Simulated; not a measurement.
# W_Al in AlN (F-43m): charge-transition levels and formation energies

Aim: at which Fermi levels does W_Al in AlN (F-43m) change its charge? The model is a cell of 54 host atoms with 1 Al taken out and 1 W put in.

Method: place-levels on r2SCAN runs: charge-transition levels and formation energies with image-charge correction and potential alignment at the atomic sites; PAW set soft_1.

**1. The structure**

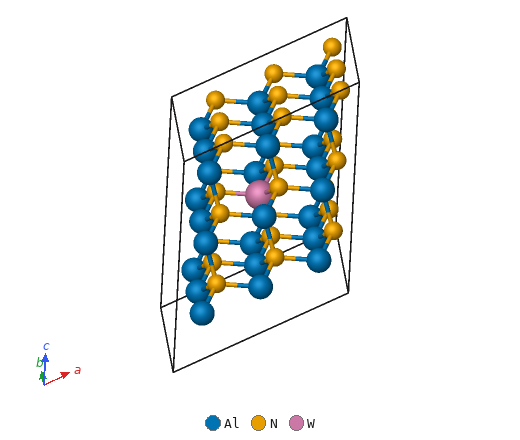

The starting structure, seen slightly off an axis (aluminium blue, nitrogen orange, tungsten pink).

The cell holds 54 atoms: 26 Al, 27 N and 1 W. Its edges and angles: a = 9.269 Å, b = 9.269 Å, c = 9.269 Å, α = 60.0°, β = 60.0°, γ = 60.0°. It derives from AlN (space group F-43m). Nearest the centre at fractional (0.333, 0.667, 0.667): W35 at 0.00 Å, N34 at 1.89 Å, N30 at 1.89 Å, N18 at 1.89 Å, N36 at 1.89 Å, Al23 at 3.09 Å, Al31 at 3.09 Å, Al5 at 3.09 Å.

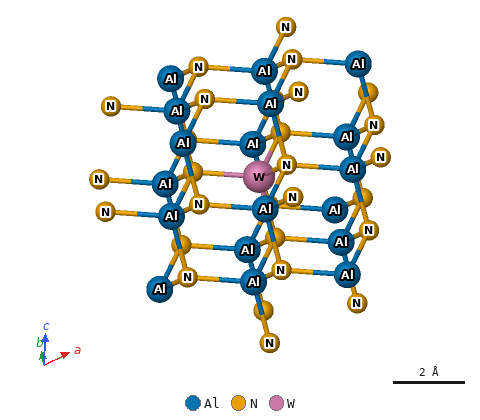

The atoms within 5 Å of the centre.

Structure file:

```xyz
54
Lattice="0.0000 6.5542 6.5542 6.5542 0.0000 6.5542 6.5542 6.5542 0.0000" Properties=species:S:1:pos:R:3 pbc="T T T"
Al    0.0000    0.0000    0.0000
N     1.0924    1.0924    1.0924
Al    2.1847    2.1847    0.0000
N     3.2771    3.2771    1.0924
Al    4.3695    4.3695    0.0000
N     5.4618    5.4618    1.0924
Al    2.1847    0.0000    2.1847
N     3.2771    1.0924    3.2771
Al    4.3695    2.1847    2.1847
N     5.4618    3.2771    3.2771
Al    6.5542    4.3695    2.1847
N     7.6466    5.4618    3.2771
Al    4.3695    0.0000    4.3695
N     5.4618    1.0924    5.4618
Al    6.5542    2.1847    4.3695
N     7.6466    3.2771    5.4618
Al    8.7389    4.3695    4.3695
N     9.8313    5.4618    5.4618
Al    0.0000    2.1847    2.1847
N     1.0924    3.2771    3.2771
Al    2.1847    4.3695    2.1847
N     3.2771    5.4618    3.2771
Al    4.3695    6.5542    2.1847
N     5.4618    7.6466    3.2771
Al    2.1847    2.1847    4.3695
N     3.2771    3.2771    5.4618
Al    4.3695    4.3695    4.3695
N     5.4618    5.4618    5.4618
Al    6.5542    6.5542    4.3695
N     7.6466    7.6466    5.4618
Al    4.3695    2.1847    6.5542
N     5.4618    3.2771    7.6466
Al    6.5542    4.3695    6.5542
N     7.6466    5.4618    7.6466
W     8.7389    6.5542    6.5542
N     9.8313    7.6466    7.6466
Al    0.0000    4.3695    4.3695
N     1.0924    5.4618    5.4618
Al    2.1847    6.5542    4.3695
N     3.2771    7.6466    5.4618
Al    4.3695    8.7389    4.3695
N     5.4618    9.8313    5.4618
Al    2.1847    4.3695    6.5542
N     3.2771    5.4618    7.6466
Al    4.3695    6.5542    6.5542
N     5.4618    7.6466    7.6466
Al    6.5542    8.7389    6.5542
N     7.6466    9.8313    7.6466
Al    4.3695    4.3695    8.7389
N     5.4618    5.4618    9.8313
Al    6.5542    6.5542    8.7389
N     7.6466    7.6466    9.8313
Al    8.7389    8.7389    8.7389
N     9.8313    9.8313    9.8313
```

Screening for the image-charge correction: ε∞ = 4.64, ε0 = 8.51, computed on the host (DFPT, PBEsol, on the r2SCAN cell), and a cell off the functional's own equilibrium shifts the ionic part.

The cell's shortest repeat is 9.3 Å.

**2. What was run first**

Levels follow from differences of total energies between charge states, each relaxed by itself.

Random displacements of about 0.05 Å break the site symmetry at the start, so that the relaxation can reach a distorted minimum if there is one. Forces are taken at one point at (¼, ¼, ¼). The cell holds 1 electron more than the neutral one, with a uniform background that keeps it neutral on the whole.

The sampling was tested on the host first: at the k-points planned (1x1x1 shifted 0.25 0.25 0.25) its energy lies 0.045 eV an atom from the dense-mesh value, so the final energies take a denser sampling.

One state's input; the others differ in charge, spin, start and seed, and in occupations where the table says so.

qm1.relax/input.yaml reads:

```yaml
crystal:
  lattice:
    - [0.0, 6.55418986, 6.55418986]
    - [6.55418986, 0.0, 6.55418986]
    - [6.55418986, 6.55418986, 0.0]
  atoms:
    - { symbol: Al, position: [0.0, 0.0, 0.0] }
    - { symbol: "N", position: [0.08333333, 0.08333333, 0.08333333] }
    - { symbol: Al, position: [0.0, 0.0, 0.33333333] }
    - { symbol: "N", position: [0.08333333, 0.08333333, 0.41666667] }
    - { symbol: Al, position: [0.0, 0.0, 0.66666667] }
    - { symbol: "N", position: [0.08333333, 0.08333333, 0.75] }
    - { symbol: Al, position: [0.0, 0.33333333, 0.0] }
    - { symbol: "N", position: [0.08333333, 0.41666667, 0.08333333] }
    - { symbol: Al, position: [0.0, 0.33333333, 0.33333333] }
    - { symbol: "N", position: [0.08333333, 0.41666667, 0.41666667] }
    - { symbol: Al, position: [0.0, 0.33333333, 0.66666667] }
    - { symbol: "N", position: [0.08333333, 0.41666667, 0.75] }
    - { symbol: Al, position: [0.0, 0.66666667, 0.0] }
    - { symbol: "N", position: [0.08333333, 0.75, 0.08333333] }
    - { symbol: Al, position: [0.0, 0.66666667, 0.33333333] }
    - { symbol: "N", position: [0.08333333, 0.75, 0.41666667] }
    - { symbol: Al, position: [0.0, 0.66666667, 0.66666667] }
    - { symbol: "N", position: [0.08333333, 0.75, 0.75] }
    - { symbol: Al, position: [0.33333333, 0.0, 0.0] }
    - { symbol: "N", position: [0.41666667, 0.08333333, 0.08333333] }
    - { symbol: Al, position: [0.33333333, 0.0, 0.33333333] }
    - { symbol: "N", position: [0.41666667, 0.08333333, 0.41666667] }
    - { symbol: Al, position: [0.33333333, 0.0, 0.66666667] }
    - { symbol: "N", position: [0.41666667, 0.08333333, 0.75] }
    - { symbol: Al, position: [0.33333333, 0.33333333, 0.0] }
    - { symbol: "N", position: [0.41666667, 0.41666667, 0.08333333] }
    - { symbol: Al, position: [0.33333333, 0.33333333, 0.33333333] }
    - { symbol: "N", position: [0.41666667, 0.41666667, 0.41666667] }
    - { symbol: Al, position: [0.33333333, 0.33333333, 0.66666667] }
    - { symbol: "N", position: [0.41666667, 0.41666667, 0.75] }
    - { symbol: Al, position: [0.33333333, 0.66666667, 0.0] }
    - { symbol: "N", position: [0.41666667, 0.75, 0.08333333] }
    - { symbol: Al, position: [0.33333333, 0.66666667, 0.33333333] }
    - { symbol: "N", position: [0.41666667, 0.75, 0.41666667] }
    - { symbol: W, position: [0.33333333, 0.66666667, 0.66666667] }
    - { symbol: "N", position: [0.41666667, 0.75, 0.75] }
    - { symbol: Al, position: [0.66666667, 0.0, 0.0] }
    - { symbol: "N", position: [0.75, 0.08333333, 0.08333333] }
    - { symbol: Al, position: [0.66666667, 0.0, 0.33333333] }
    - { symbol: "N", position: [0.75, 0.08333333, 0.41666667] }
    - { symbol: Al, position: [0.66666667, 0.0, 0.66666667] }
    - { symbol: "N", position: [0.75, 0.08333333, 0.75] }
    - { symbol: Al, position: [0.66666667, 0.33333333, 0.0] }
    - { symbol: "N", position: [0.75, 0.41666667, 0.08333333] }
    - { symbol: Al, position: [0.66666667, 0.33333333, 0.33333333] }
    - { symbol: "N", position: [0.75, 0.41666667, 0.41666667] }
    - { symbol: Al, position: [0.66666667, 0.33333333, 0.66666667] }
    - { symbol: "N", position: [0.75, 0.41666667, 0.75] }
    - { symbol: Al, position: [0.66666667, 0.66666667, 0.0] }
    - { symbol: "N", position: [0.75, 0.75, 0.08333333] }
    - { symbol: Al, position: [0.66666667, 0.66666667, 0.33333333] }
    - { symbol: "N", position: [0.75, 0.75, 0.41666667] }
    - { symbol: Al, position: [0.66666667, 0.66666667, 0.66666667] }
    - { symbol: "N", position: [0.75, 0.75, 0.75] }
  host:
    repeats: [3, 3, 3]
    atoms:
      - { symbol: Al, position: [0.0, 0.0, 0.0] }
      - { symbol: "N", position: [0.25, 0.25, 0.25] }
total_charge: -1
basis:
  ecutwfc: 500
  xc_grid: 2
hamiltonian:
  xc: r2scan
  pseudopotentials: { kind: paw, paw: { folder: soft_1 } }
kpoints:
  mp_grid: { grid: [1, 1, 1], shift: [0.25, 0.25, 0.25] }
scf:
  occupations: { method: fixed }
  max_iter: 100
output:
  forces: true
  charged_corrections:
    epsilon: 4.64
    static_epsilon: 8.51
    defect_position: [0.333333, 0.666667, 0.666667]
relax:
  f_tol: 0.02
  max_steps: 80
  random_displacement: { amplitude: 0.05, seed: 91 }
checkpoint:
  write: "../qm1.relax.run"
  compress: false
  write_wavefunctions: true
  write_every: 100000
```

On the command line:

```
> dft run input.yaml --threads 4 --pin off --max-ram 7536MiB --backend cpu --events-out ev --progress --plain --runs-dir out
```

The relaxed structure is kept and the sampling changed to a 2×2×2 shifted mesh.

The run of this state that the levels use, under r2SCAN:

qm1.point/input.yaml reads:

```yaml
crystal:
  checkpoint: "../qm1.relax.run"
  host: checkpoint
total_charge: -1
basis:
  ecutwfc: 500
  xc_grid: 2
hamiltonian:
  xc: r2scan
  pseudopotentials: { kind: paw, paw: { folder: soft_1 } }
kpoints:
  mp_grid: { grid: [2, 2, 2], shift: [0.5, 0.5, 0.5] }
scf:
  occupations: { method: fermi_dirac, width: 0.01 }
  max_iter: 100
output:
  forces: true
  eigenvalues: true
  charged_corrections:
    epsilon: 4.64
    static_epsilon: 8.51
    defect_position: [0.333333, 0.666667, 0.666667]
  eigenstates: { localisation: true }
  populations: true
  band_densities: [{ bands: [v1, v1] }, { bands: [c1, c1] }]
  write_density: true
  write_potential: true
  volumetric_format: npy
checkpoint:
  read: "../qm1.relax.run"
  write: "../qm1.point.run"
  compress: false
  write_wavefunctions: false
  write_every: 100000
```

Relaxations under r2SCAN at one point at (¼, ¼, ¼); times on 4 threads of Arm Neoverse V1, shared host:

```
charge  moment (μB)  occupations    outcome  steps  largest displacement against the far atoms (Å)     time
    −1            0        fixed  converged     11                                            0.38     94 s
    −1            4        fixed  converged      8                                            0.22  2.9 min
    −1            2        fixed  converged      9                                            0.30  3.1 min
     0            1        fixed  converged      9                                            0.23  2.8 min
     0            3        fixed  converged      8                                            0.27  2.5 min
    +1            0        fixed  converged     19                                            0.30    4 min
    +1            2        fixed  converged      7                                            0.09  2.3 min
    +2            1        fixed  converged     20                                            0.09    8 min
```

Single points under r2SCAN at a 2×2×2 shifted mesh; times on 4 threads of Arm Neoverse V1, shared host:

```csv
charge,moment (μB),occupations,outcome,time
−1,0,fermi-dirac,converged,47 s
−1,4,fermi-dirac,converged,1.9 min
−1,2,fermi-dirac,converged,1.8 min
0,1,fermi-dirac,converged,1.8 min
0,3,fermi-dirac,converged,1.9 min
+1,0,fermi-dirac,converged,47 s
+1,2,fermi-dirac,converged,1.8 min
+2,1,fermi-dirac,converged,2 min
```

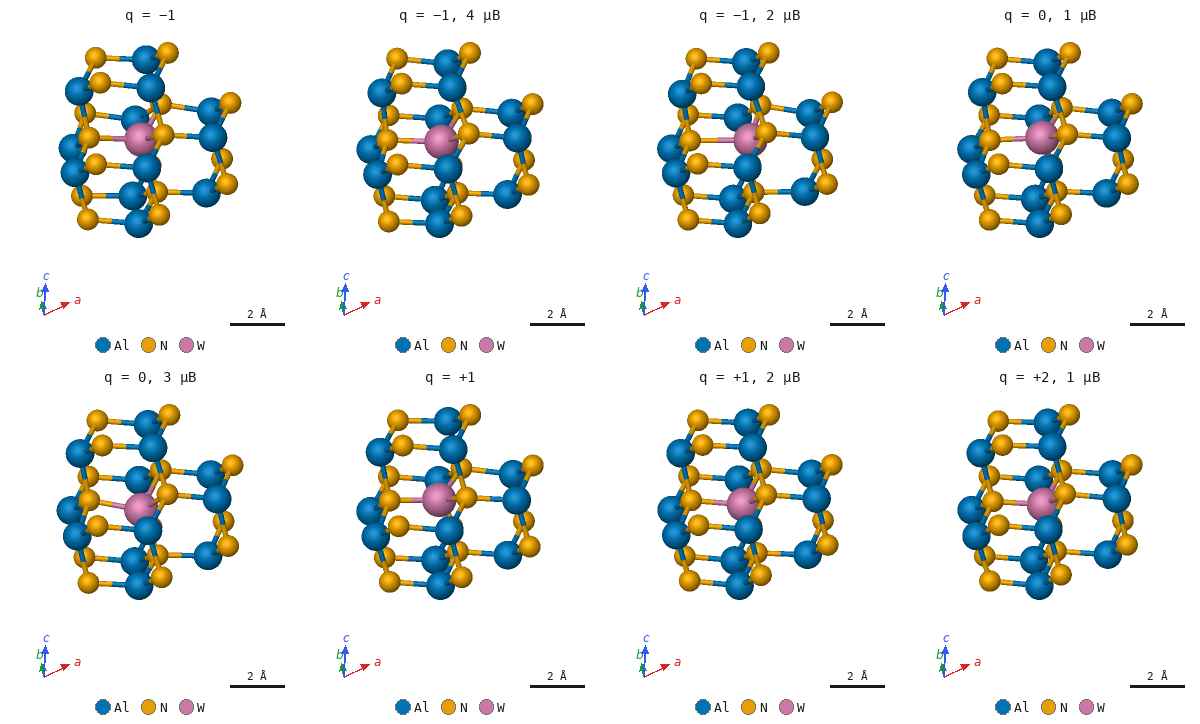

The structures near the centre after relaxation with r2SCAN, by charge.

Distances (Å) from W35 to the nearest atoms after relaxation with r2SCAN:

| charge | moment (μB) | 1. | 2. | 3. | 4. | 5. | 6. |
| --- | --- | --- | --- | --- | --- | --- | --- |
| −1 | 0 | N 1.84 | N 2.04 | N 2.04 | N 2.33 | Al 2.75 | Al 2.82 |
| −1 | 4 | N 2.02 | N 2.02 | N 2.11 | N 2.14 | Al 2.93 | Al 2.93 |
| −1 | 2 | N 1.98 | N 1.98 | N 2.06 | N 2.26 | Al 2.83 | Al 2.83 |
| 0 | 1 | N 1.97 | N 1.97 | N 1.97 | N 2.19 | Al 2.90 | Al 2.90 |
| 0 | 3 | N 1.97 | N 1.97 | N 1.97 | N 2.22 | Al 2.87 | Al 2.87 |
| +1 | 0 | N 1.87 | N 1.88 | N 2.08 | N 2.08 | Al 2.97 | Al 2.97 |
| +1 | 2 | N 1.98 | N 1.98 | N 1.98 | N 1.99 | Al 3.12 | Al 3.12 |
| +2 | 1 | N 1.92 | N 1.92 | N 1.92 | N 1.92 | Al 3.13 | Al 3.14 |

(Part 1 of 2 ends here.)

[Logs are printed without paths, hosts, clocks, repeated set-up lines and the standing remarks that a program may print on its own settings, such as how far it seeks lower states.]

[Hosts, paths, dates, database ids (printed as entryN), source tags and the programs' standing remarks are cut or masked in the printed files.]

[Where a table of states has a column of steps, it counts the stored structures, which are thinned; the runs took as many ionic steps or more.]

[A defect's name tells the site on which it was built; relaxed atoms can leave that site.]

[For some hosts the program warned that the k-mesh of the response run may be too coarse for force constants and the static dielectric constant; such warnings are not shown here.]
